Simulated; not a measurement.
# BSiH4 (doublet): correlated methods under varied settings at distance B1–H4 along a hydrogen transfer = 1.936 Å

Aim: run BSiH4 (doublet) at one geometry under a spread of methods and options, and see what each costs and gives.

Method: the settings change from run to run; program: unnamed code, Gaussian basis.

5 further runs of the same task are left out: 4 that didn't finish, 1 set aside as unsound or not needed.

**1. The geometry**

The geometry derives from fragments relaxed apart (PBE0/def2-TZVP) and kept rigid, so it is no stationary point. A hydrogen atom is moved between rigid fragments.

6 atoms, charge 0, spin multiplicity 2.

Atoms are counted from 1 here; the program's logs count them from 0.

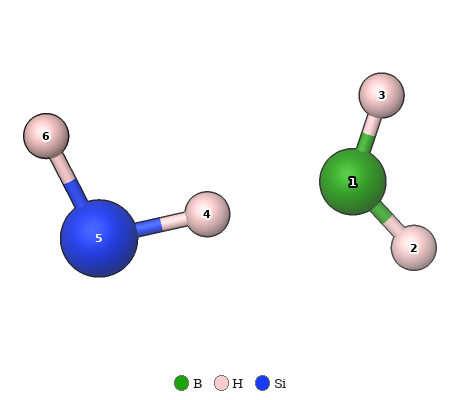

The geometry (boron green, hydrogen pink, silicon blue); atoms are numbered from 1 in the order of the file.

**2. CASSCF(9,5)/6-31G***

The input, in.yaml:

```yaml
crystal:
  periodic: [false, false, false]
  atoms:
    - {symbol: B, position_ang: [-2.314733, 0.034738, 0.000000]}
    - {symbol: H, position_ang: [-2.911466, 1.068310, 0.000000]}
    - {symbol: H, position_ang: [-2.911467, -0.998833, 0.000000]}
    - {symbol: H, position_ang: [-0.378733, 0.034738, 0.000000]}
    - {symbol: Si, position_ang: [1.061267, 0.034738, 0.000000]}
    - {symbol: H, position_ang: [1.457701, -1.444775, 0.000000]}
basis:
  gaussian: {orbitals: "6-31G*"}
magnetization: {spin_polarized: false, initial_magnetization: 1}
correlation: {active_space: {window: {electrons: 9, orbitals: 5}, states: [{multiplicity: 2, weights: [1, 1]}]}}
```

On the command line:

```sh
dft run in.yaml --threads 1 --pin off --events-out ev --progress --plain --max-ram 2393MiB
```

The program printed:

```text
Functional definition: HF
  name "HF"
  cite "Fock, Z. Phys. 61, 126 (1930) doi:10.1007/BF01340294"
  parent pbe
  exchange = exact_x
  correlation = 0
746 factors; integrals over basis functions are off by at most 2.2e-7 eV
mean field evaluation 1: about -8588.6705 eV, gradient 1.6e1 eV
mean field evaluation 2: about -8588.6946 eV, gradient 1.6e1 eV
mean field evaluation 4: about -8589.8856 eV, gradient 4.8e0 eV
mean field evaluation 8: about -8590.2023 eV, gradient 2.5e-1 eV
mean field evaluation 16: about -8590.2043 eV, gradient 1.3e-6 eV
mean field evaluation 32: about -8591.1235 eV, gradient 1.9e-3 eV
mean field evaluation 64: about -8590.3662 eV, gradient 6.6e-3 eV
mean field evaluation 96: about -8591.1195 eV, gradient 3.5e-1 eV
mean field evaluation 128: about -8590.3662 eV, gradient 1.8e-3 eV
mean field -8591.12349830 eV, -315.7179652897 hartree, gradient 9.5e-6 eV, S^2 0.750000; 12 other end points of the search recorded, 0 dependent functions left out
reference -8591.12349830 eV, -315.7179652897 hartree; 12, 11 occupied and 30, 31 virtual orbitals, 746 factors
state -8590.11964136 eV, -315.6810742277 hartree
state -8587.59861263 eV, -315.5884281307 hartree
Total energy: -8588.85912699 eV, -315.6347511792 hartree
```

Run time: 5.5 s. Hardware: 1 thread of Arm Neoverse N1, shared host.

From the report: 5 determinants; active occupations (of the averaged states) 2.00, 2.00, 2.00, 1.50, 1.50.

**3. BCCD on UHF/6-31G**

Changes to in.yaml since step 2:

```diff
@@ -10,4 +10,4 @@
 basis:
-  gaussian: {orbitals: "6-31G*"}
-magnetization: {spin_polarized: false, initial_magnetization: 1}
-correlation: {active_space: {window: {electrons: 9, orbitals: 5}, states: [{multiplicity: 2, weights: [1, 1]}]}}
+  gaussian: {orbitals: 6-31G}
+magnetization: {spin_polarized: true, initial_magnetization: 1}
+correlation: {method: bccd, electrons: all, diis_vectors: 12}
```

The command is unchanged.

The program printed:

```text
Functional definition: HF
  name "HF"
  cite "Fock, Z. Phys. 61, 126 (1930) doi:10.1007/BF01340294"
  parent pbe
  exchange = exact_x
  correlation = 0
394 factors; integrals over basis functions are off by at most 2.7e-4 eV
mean field evaluation 1: about -8587.8576 eV, gradient 1.1e1 eV
mean field evaluation 2: about -8587.8556 eV, gradient 1.1e1 eV
mean field evaluation 4: about -8589.2874 eV, gradient 1.7e0 eV
mean field evaluation 8: about -8589.3567 eV, gradient 4.3e-1 eV
mean field evaluation 16: about -8590.3112 eV, gradient 2.2e-5 eV
mean field evaluation 32: about -8590.3112 eV, gradient 1.7e-6 eV
mean field evaluation 64: about -8590.2900 eV, gradient 7.0e-4 eV
mean field evaluation 96: about -8590.2884 eV, gradient 5.7e-2 eV
mean field evaluation 128: about -8589.1128 eV, gradient 8.7e-2 eV
mean field evaluation 160: about -8586.0458 eV, gradient 4.9e0 eV
mean field evaluation 192: about -8590.2884 eV, gradient 2.7e-2 eV
mean field evaluation 224: about -8590.1274 eV, gradient 2.8e-1 eV
mean field evaluation 256: about -8589.1000 eV, gradient 6.0e-1 eV
mean field evaluation 288: about -8589.7548 eV, gradient 5.0e-2 eV
mean field evaluation 320: about -8585.4033 eV, gradient 2.4e0 eV
mean field evaluation 352: about -8590.1310 eV, gradient 5.3e-2 eV
mean field evaluation 384: about -8590.0790 eV, gradient 2.0e0 eV
mean field evaluation 416: about -8589.2525 eV, gradient 6.5e-4 eV
mean field evaluation 448: about -8586.9513 eV, gradient 6.6e-1 eV
mean field evaluation 480: about -8590.1232 eV, gradient 5.1e-1 eV
mean field evaluation 512: about -8589.2525 eV, gradient 1.7e-3 eV
mean field evaluation 544: about -8590.3080 eV, gradient 3.3e-1 eV
mean field evaluation 576: about -8585.2367 eV, gradient 2.5e-3 eV
mean field evaluation 608: about -8587.2444 eV, gradient 2.3e0 eV
mean field evaluation 640: about -8587.0970 eV, gradient 7.4e-1 eV
mean field evaluation 672: about -8590.2886 eV, gradient 2.6e-6 eV
mean field -8590.31121568 eV, -315.6881144542 hartree, gradient 1.5e-6 eV, S^2 1.614397; 23 other end points of the search recorded, 0 dependent functions left out
determinant -8590.31121568 eV, -315.6881144542 hartree, with singles and doubles -8593.53642771 eV, -315.8066388101 hartree
determinant -8590.28858803 eV, -315.6872829035 hartree, with singles and doubles -8593.48359738 eV, -315.8046973315 hartree
determinant -8590.12983334 eV, -315.6814487760 hartree, with singles and doubles -8593.50808368 eV, -315.8055971863 hartree
determinant -8589.75571039 eV, -315.6677000114 hartree, with singles and doubles -8593.34952659 eV, -315.7997703208 hartree
determinant -8589.47863054 eV, -315.6575175146 hartree, with singles and doubles -8593.11061399 eV, -315.7909904446 hartree
determinant -8589.25248105 eV, -315.6492066740 hartree, with singles and doubles -8592.43177676 eV, -315.7660436364 hartree
determinant -8589.11361590 eV, -315.6441034738 hartree, with singles and doubles -8592.74649123 eV, -315.7776091801 hartree
determinant -8588.37161679 eV, -315.6168355095 hartree, with singles and doubles -8592.05054370 eV, -315.7520335798 hartree
determinant -8588.30891832 eV, -315.6145313835 hartree, with singles and doubles -8592.00376347 eV, -315.7503144381 hartree
determinant -8587.75766057 eV, -315.5942730346 hartree, with singles and doubles -8592.06971147 eV, -315.7527379825 hartree
determinant -8586.95784963 eV, -315.5648805248 hartree, with singles and doubles -8591.49831219 eV, -315.7317394464 hartree
determinant -8590.31121568 eV, -315.6881144542 hartree, with singles and doubles -8593.57521643 eV, -315.8080642694 hartree
determinant -8590.28858803 eV, -315.6872829035 hartree, with singles and doubles -8593.50994402 eV, -315.8056655524 hartree
determinant -8590.12983334 eV, -315.6814487760 hartree, with singles and doubles -8593.50773510 eV, -315.8055843761 hartree
determinant -8589.75571039 eV, -315.6677000114 hartree, with singles and doubles -8593.43418624 eV, -315.8028815054 hartree
determinant -8589.47863054 eV, -315.6575175146 hartree, with singles and doubles -8593.27063154 eV, -315.7968709812 hartree
reference -8590.31121568 eV, -315.6881144542 hartree; 12, 11 occupied and 18, 19 virtual orbitals, 394 factors
second order -2.29836416 eV of doubles, -0.00000000 eV of singles
cycle   1  -3.29822627 eV  change   -3.4e-2 eV  update   4.7e-2
cycle   2  -3.27971840 eV  change    1.9e-2 eV  update   1.7e-2
cycle   3  -3.25620838 eV  change    2.4e-2 eV  update   1.1e-2
cycle   4  -3.24928195 eV  change    6.9e-3 eV  update   6.3e-3
cycle   5  -3.24812378 eV  change    1.2e-3 eV  update   4.1e-3
cycle   6  -3.24878305 eV  change   -6.6e-4 eV  update   2.5e-3
cycle   7  -3.24898128 eV  change   -2.0e-4 eV  update   1.6e-3
cycle   8  -3.24884665 eV  change    1.3e-4 eV  update   1.1e-3
cycle   9  -3.24892645 eV  change   -8.0e-5 eV  update   8.7e-4
cycle  10  -3.24923108 eV  change   -3.0e-4 eV  update   6.5e-4
cycle  11  -3.24908270 eV  change    1.5e-4 eV  update   4.4e-4
cycle  12  -3.24900112 eV  change    8.2e-5 eV  update   3.0e-4
cycle  13  -3.24899547 eV  change    5.6e-6 eV  update   2.2e-4
cycle  14  -3.24906822 eV  change   -7.3e-5 eV  update   1.5e-4
cycle  15  -3.24904344 eV  change    2.5e-5 eV  update   8.7e-5
cycle  16  -3.24902008 eV  change    2.3e-5 eV  update   5.6e-5
cycle  17  -3.24909616 eV  change   -7.6e-5 eV  update   4.3e-5
cycle  18  -3.24911775 eV  change   -2.2e-5 eV  update   3.0e-5
cycle  19  -3.24908597 eV  change    3.2e-5 eV  update   2.0e-5
cycle  20  -3.24909326 eV  change   -7.3e-6 eV  update   6.0e-6
Total energy: -8593.56030894 eV, -315.8075164293 hartree
```

Run time: 21 s. Hardware: 1 thread of Arm Neoverse N1, shared host.

From the report: ⟨S²⟩ of the determinant 1.614 (pure doublet: 0.75); correlation -3.2491 eV; largest double amplitude 0.18. The determinant is far from a pure spin state, so its energy mixes those of several spin states (harmless only where they are near-degenerate, as at dissociation).

**4. CISD/cc-pVDZ**

Changes to in.yaml since step 3:

```diff
@@ -10,4 +10,6 @@
 basis:
-  gaussian: {orbitals: 6-31G}
-magnetization: {spin_polarized: true, initial_magnetization: 1}
-correlation: {method: bccd, electrons: all, diis_vectors: 12}
+  gaussian: {orbitals: cc-pVDZ, point_charges: [{charge: -0.50, position_ang: [4.844, 0.292, -0.274]}]}
+magnetization: {spin_polarized: false, initial_magnetization: 1}
+correlation: {active_space: {ras: {orbitals: [5, 1, 40], electrons: 11, max_holes: 2, max_particles: 2}, fixed_orbitals: true}}
+accuracy: high
+output: {forces: true}
```

Launched as before.

The program printed:

```text
Functional definition: HF
  name "HF"
  cite "Fock, Z. Phys. 61, 126 (1930) doi:10.1007/BF01340294"
  parent pbe
  exchange = exact_x
  correlation = 0
1123 factors; integrals over basis functions are off by at most 3.9e-9 eV
mean field evaluation 1: about -8589.5826 eV, gradient 1.1e1 eV
mean field evaluation 2: about -8589.6022 eV, gradient 1.1e1 eV
mean field evaluation 4: about -8590.4740 eV, gradient 8.8e-1 eV
mean field evaluation 8: about -8590.5094 eV, gradient 1.0e0 eV
mean field evaluation 16: about -8590.6523 eV, gradient 2.6e-1 eV
mean field evaluation 32: about -8590.6026 eV, gradient 4.3e-1 eV
mean field evaluation 64: about -8589.7212 eV, gradient 9.9e0 eV
mean field evaluation 96: about -8591.5717 eV, gradient 8.5e-1 eV
mean field -8591.58029687 eV, -315.7347523276 hartree, gradient 2.5e-8 eV, S^2 0.750000; 11 other end points of the search recorded, 0 dependent functions left out
reference -8591.58029687 eV, -315.7347523276 hartree; 12, 11 occupied and 40, 41 virtual orbitals, 1123 factors
state -8596.89498635 eV, -315.9300635637 hartree
the calculation of the forces begins
Total energy: -8596.89498635 eV, -315.9300635637 hartree
Atom 0 at    -2.314733     0.034738     0.000000 Å, force    -0.699439     0.016492     0.067933 eV/Å
Atom 1 at    -2.911466     1.068310     0.000000 Å, force    -0.087228     0.458652    -0.025448 eV/Å
Atom 2 at    -2.911467    -0.998833     0.000000 Å, force    -0.068386    -0.450461    -0.023461 eV/Å
Atom 3 at    -0.378733     0.034738     0.000000 Å, force    -1.765430    -0.766774    -0.046139 eV/Å
Atom 4 at     1.061267     0.034738     0.000000 Å, force     3.191459     0.829802     0.045402 eV/Å
Atom 5 at     1.457701    -1.444775     0.000000 Å, force    -0.587501    -0.050156    -0.009816 eV/Å
Dipole moment:     0.090894    -0.092738    -0.015896 e Å
```

Run time: 21 s. Hardware: 1 thread of Arm Neoverse N1, shared host; peak memory 0.3 GiB.

From the report: 105,046 determinants.

**5. BCCD on ROHF/cc-pVDZ**

Changes to in.yaml since step 4:

```diff
@@ -10,6 +10,4 @@
 basis:
-  gaussian: {orbitals: cc-pVDZ, point_charges: [{charge: -0.50, position_ang: [4.844, 0.292, -0.274]}]}
+  gaussian: {orbitals: cc-pVDZ}
 magnetization: {spin_polarized: false, initial_magnetization: 1}
-correlation: {active_space: {ras: {orbitals: [5, 1, 40], electrons: 11, max_holes: 2, max_particles: 2}, fixed_orbitals: true}}
-accuracy: high
-output: {forces: true}
+correlation: {method: bccd, electrons: outside_noble_gas}
```

Launched as before.

The program printed:

```text
Functional definition: HF
  name "HF"
  cite "Fock, Z. Phys. 61, 126 (1930) doi:10.1007/BF01340294"
  parent pbe
  exchange = exact_x
  correlation = 0
489 factors; integrals over basis functions are off by at most 1.9e-3 eV
mean field evaluation 1: about -8589.5499 eV, gradient 1.4e1 eV
mean field evaluation 2: about -8589.5701 eV, gradient 1.4e1 eV
mean field evaluation 4: about -8590.5993 eV, gradient 4.3e0 eV
mean field evaluation 8: about -8590.7703 eV, gradient 4.0e-1 eV
mean field evaluation 16: about -8590.7762 eV, gradient 9.5e-7 eV
mean field evaluation 32: about -8591.0219 eV, gradient 2.0e-4 eV
mean field evaluation 64: about -8591.0219 eV, gradient 1.3e-2 eV
mean field evaluation 96: about -8591.0196 eV, gradient 2.2e-1 eV
mean field evaluation 128: about -8590.7762 eV, gradient 4.3e-3 eV
mean field evaluation 160: about -8583.5502 eV, gradient 1.5e-2 eV
mean field evaluation 192: about -8591.4530 eV, gradient 3.9e0 eV
mean field evaluation 224: about -8588.3621 eV, gradient 2.6e-1 eV
mean field evaluation 256: about -8591.6395 eV, gradient 1.4e0 eV
mean field -8591.67410336 eV, -315.7381996526 hartree, gradient 5.5e-6 eV, S^2 0.750000; 10 other end points of the search recorded, 0 dependent functions left out
mean field evaluation 288: about -8591.8486 eV, gradient 4.2e-3 eV
mean field evaluation 320: about -8591.8463 eV, gradient 1.9e-1 eV
mean field evaluation 352: about -8590.8829 eV, gradient 2.3e-5 eV
mean field evaluation 384: about -8590.7971 eV, gradient 4.8e0 eV
mean field evaluation 416: about -8591.8497 eV, gradient 6.4e-1 eV
mean field evaluation 448: about -8591.9792 eV, gradient 1.6e-1 eV
determinant -8591.67410336 eV, -315.7381996526 hartree, with singles and doubles -8597.47153375 eV, -315.9512512900 hartree
determinant -8591.02186384 eV, -315.7142302924 hartree, with singles and doubles -8597.03876866 eV, -315.9353474660 hartree
determinant -8590.77624190 eV, -315.7052038526 hartree, with singles and doubles -8597.19295902 eV, -315.9410138573 hartree
determinant -8588.36616890 eV, -315.6166353035 hartree, with singles and doubles -8595.33573649 eV, -315.8727621882 hartree
determinant -8591.67410336 eV, -315.7381996526 hartree, with singles and doubles -8597.47140483 eV, -315.9512465521 hartree
determinant -8591.02186384 eV, -315.7142302924 hartree, with singles and doubles -8597.08612234 eV, -315.9370876815 hartree
determinant -8590.77624190 eV, -315.7052038526 hartree, with singles and doubles -8597.20406737 eV, -315.9414220815 hartree
determinant -8591.42966988 eV, -315.7292168878 hartree, with singles and doubles -8597.45878592 eV, -315.9507828157 hartree
determinant -8591.42966988 eV, -315.7292168878 hartree, with singles and doubles -8597.46867882 eV, -315.9511463730 hartree
unrestricted determinant -8591.98140981 eV, -315.7494929562 hartree, S^2 1.3051
6 core orbitals not correlated: weight in the atoms' cores, before any rotation towards them, 1.000 or more for the frozen orbitals, at most 0.000 for the correlated occupied ones
reference -8591.67410336 eV, -315.7381996526 hartree; 6, 5 occupied and 40, 41 virtual orbitals, 489 factors
second order -4.41836911 eV of doubles, -0.04427028 eV of singles
cycle   1  -5.79729903 eV  change    2.4e-6 eV  update   4.5e-3
cycle   2  -5.79426297 eV  change    3.0e-3 eV  update   1.8e-3
cycle   3  -5.79333881 eV  change    9.2e-4 eV  update   9.3e-4
cycle   4  -5.79361599 eV  change   -2.8e-4 eV  update   3.5e-4
cycle   5  -5.79362690 eV  change   -1.1e-5 eV  update   1.2e-4
cycle   6  -5.79359911 eV  change    2.8e-5 eV  update   5.6e-5
cycle   7  -5.79360025 eV  change   -1.1e-6 eV  update   2.5e-5
cycle   8  -5.79360417 eV  change   -3.9e-6 eV  update   1.1e-5
Total energy: -8597.46770753 eV, -315.9511106789 hartree
```

Run time: 17 s. Hardware: 1 thread of Arm Neoverse N1, shared host.

From the report: correlation -5.7936 eV; largest double amplitude 0.08.

**6. CCSD/cc-pVDZ**

Changes to in.yaml since step 5:

```diff
@@ -11,3 +11,6 @@
   gaussian: {orbitals: cc-pVDZ}
-magnetization: {spin_polarized: false, initial_magnetization: 1}
-correlation: {method: bccd, electrons: outside_noble_gas}
+magnetization: {spin_polarized: true, initial_magnetization: 1}
+hamiltonian: {xc: {name: r2SCAN}}
+correlation: {method: ccsd, electrons: all}
+accuracy: high
+scf: {lower_state_search: off}
```

Launched as before.

The program printed:

```text
Functional definition: r2SCAN
  name "r2SCAN"
  cite "Furness, Kaplan, Ning, Perdew & Sun, J. Phys. Chem. Lett. 11, 8208 (2020) doi:10.1021/acs.jpclett.0c02405"
  cite "Furness, Kaplan, Ning, Perdew & Sun, J. Phys. Chem. Lett. 11, 9248 (2020) doi:10.1021/acs.jpclett.0c03077"
  parent r2scan
  parameter k0 = 0.174
  parameter k1 = 0.065
  parameter a1 = 4.9479
  exchange = r2scan_x(k0 = k0, k1 = k1, a1 = a1)
  correlation = r2scan_c
these checks for a lower state are left out or cut short: stability, starts, cluster_reference, orbital_swaps, neighbouring_geometries, increment
1123 factors; integrals over basis functions are off by at most 3.9e-9 eV
mean field evaluation 1: about -8609.9282 eV, gradient 1.1e1 eV
mean field evaluation 2: about -8609.9166 eV, gradient 1.1e1 eV
mean field evaluation 4: about -8610.8237 eV, gradient 6.0e0 eV
mean field evaluation 8: about -8611.5204 eV, gradient 6.4e-1 eV
mean field evaluation 16: about -8611.5271 eV, gradient 3.2e-2 eV
mean field evaluation 32: about -8611.5724 eV, gradient 2.4e-7 eV
mean field -8611.57241120 eV, -316.4694489783 hartree, gradient 1.9e-8 eV, S^2 1.034057; 0 other end points of the search recorded, 0 dependent functions left out
reference -8591.02276932 eV, -315.7142635681 hartree; 12, 11 occupied and 40, 41 virtual orbitals, 1123 factors
second order -5.07363462 eV of doubles, -0.36612937 eV of singles
cycle   1  -6.06809075 eV  change   -6.2e-1 eV  update   8.7e-2
cycle   2  -6.30499984 eV  change   -2.4e-1 eV  update   4.7e-2
cycle   3  -6.44203266 eV  change   -1.4e-1 eV  update   3.1e-2
cycle   4  -6.46495273 eV  change   -2.3e-2 eV  update   2.4e-2
cycle   5  -6.48231775 eV  change   -1.7e-2 eV  update   2.1e-2
cycle   6  -6.50983169 eV  change   -2.8e-2 eV  update   1.8e-2
cycle   7  -6.52623028 eV  change   -1.6e-2 eV  update   1.5e-2
cycle   8  -6.54325437 eV  change   -1.7e-2 eV  update   1.4e-2
cycle   9  -6.56228504 eV  change   -1.9e-2 eV  update   1.3e-2
cycle  10  -6.57710088 eV  change   -1.5e-2 eV  update   1.0e-2
cycle  11  -6.59553935 eV  change   -1.8e-2 eV  update   9.3e-3
cycle  12  -6.60857675 eV  change   -1.3e-2 eV  update   7.2e-3
cycle  13  -6.61471687 eV  change   -6.1e-3 eV  update   4.2e-3
cycle  14  -6.62399138 eV  change   -9.3e-3 eV  update   2.8e-3
cycle  15  -6.62514749 eV  change   -1.2e-3 eV  update   2.0e-3
cycle  16  -6.62475163 eV  change    4.0e-4 eV  update   1.2e-3
cycle  17  -6.62349286 eV  change    1.3e-3 eV  update   9.5e-4
cycle  18  -6.62392492 eV  change   -4.3e-4 eV  update   6.1e-4
cycle  19  -6.62373900 eV  change    1.9e-4 eV  update   3.8e-4
cycle  20  -6.62329533 eV  change    4.4e-4 eV  update   2.6e-4
cycle  21  -6.62332498 eV  change   -3.0e-5 eV  update   1.9e-4
cycle  22  -6.62298664 eV  change    3.4e-4 eV  update   1.4e-4
cycle  23  -6.62299148 eV  change   -4.8e-6 eV  update   1.0e-4
cycle  24  -6.62294669 eV  change    4.5e-5 eV  update   7.7e-5
cycle  25  -6.62295753 eV  change   -1.1e-5 eV  update   6.2e-5
cycle  26  -6.62298714 eV  change   -3.0e-5 eV  update   4.9e-5
cycle  27  -6.62299137 eV  change   -4.2e-6 eV  update   3.6e-5
cycle  28  -6.62302094 eV  change   -3.0e-5 eV  update   2.4e-5
cycle  29  -6.62304447 eV  change   -2.4e-5 eV  update   1.4e-5
cycle  30  -6.62304709 eV  change   -2.6e-6 eV  update   7.2e-6
cycle  31  -6.62304455 eV  change    2.5e-6 eV  update   3.4e-6
cycle  32  -6.62304279 eV  change    1.8e-6 eV  update   2.0e-6
cycle  33  -6.62304055 eV  change    2.2e-6 eV  update   9.5e-7
cycle  34  -6.62304023 eV  change    3.2e-7 eV  update   4.7e-7
cycle  35  -6.62304007 eV  change    1.6e-7 eV  update   3.1e-7
cycle  36  -6.62303990 eV  change    1.7e-7 eV  update   2.5e-7
cycle  37  -6.62303995 eV  change   -4.2e-8 eV  update   1.6e-7
cycle  38  -6.62303998 eV  change   -3.7e-8 eV  update   1.1e-7
cycle  39  -6.62304001 eV  change   -2.7e-8 eV  update   7.6e-8
cycle  40  -6.62304002 eV  change   -1.2e-8 eV  update   6.2e-8
cycle  41  -6.62304002 eV  change   -2.4e-9 eV  update   1.4e-7
cycle  42  -6.62304009 eV  change   -6.3e-8 eV  update   6.8e-8
cycle  43  -6.62304009 eV  change   7.3e-10 eV  update   4.5e-8
cycle  44  -6.62304013 eV  change   -4.0e-8 eV  update   4.0e-8
cycle  45  -6.62304015 eV  change   -2.7e-8 eV  update   3.3e-8
cycle  46  -6.62304019 eV  change   -3.7e-8 eV  update   3.0e-8
cycle  47  -6.62304024 eV  change   -4.6e-8 eV  update   2.5e-8
cycle  48  -6.62304028 eV  change   -4.5e-8 eV  update   1.8e-8
cycle  49  -6.62304029 eV  change   -5.0e-9 eV  update   1.1e-8
cycle  50  -6.62304029 eV  change   -1.9e-9 eV  update   6.1e-9
cycle  51  -6.62304029 eV  change   -1.7e-9 eV  update   3.4e-9
cycle  52  -6.62304029 eV  change    2.4e-9 eV  update   1.8e-9
cycle  53  -6.62304029 eV  change   -1.8e-9 eV  update   1.1e-9
Total energy: -8597.64580961 eV, -315.9576558094 hartree
Checks for a lower state left out: stability, starts, cluster_reference, orbital_swaps, neighbouring_geometries, increment
```

Run time: 49 s. Hardware: 1 thread of Arm Neoverse N1, shared host; peak memory 0.31 GiB.

From the report: ⟨S²⟩ of the determinant 1.034 (pure doublet: 0.75); correlation -6.6230 eV; T1 0.145; largest double amplitude 0.11. The orbitals are Kohn-Sham ones, so correlation energy and T1 don't compare with those on Hartree-Fock orbitals.

(Part 1 of 2 ends here.)
